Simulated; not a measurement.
# Counting the atoms in a cell of ZrO₂

ZrO₂ in the tetragonal space group P4₂/nmc, a = 3.557 Å and c = 5.111 Å. The picture shows the structure after relaxing cell and atoms with LDA.

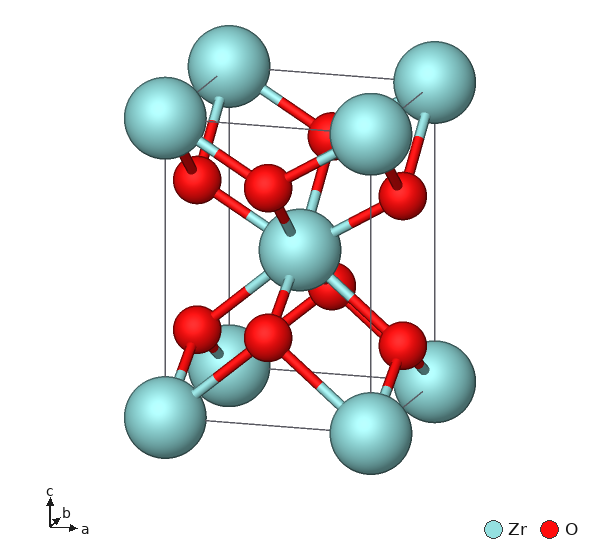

An atom on a face belongs half to this cell, one on an edge a quarter and one at a corner an eighth, since the neighbouring cells share it. That gives:

| element | place | drawn | share of each | atoms |
| --- | --- | --- | --- | --- |
| Zr | at a corner | 8 | 1/8 | 1 |
| Zr | inside | 1 | 1 | 1 |
| O | on a face | 8 | 1/2 | 4 |

So the cell holds 2 Zr and 4 O, which is two formula units of ZrO₂.

Its volume is 64.69 Å³ and the atoms in it weigh 246.44 u, so the density is 246.44 × 1.6605 / 64.69 = 6.33 g/cm³.

Pure ZrO₂ takes this form only at high temperature.

The run (cell relaxation, LDA, ZrO2, 6 atoms, k-mesh 6×6×4, cutoff 420 eV) took 9.3 s on 4 threads of Arm Neoverse V1, shared host.
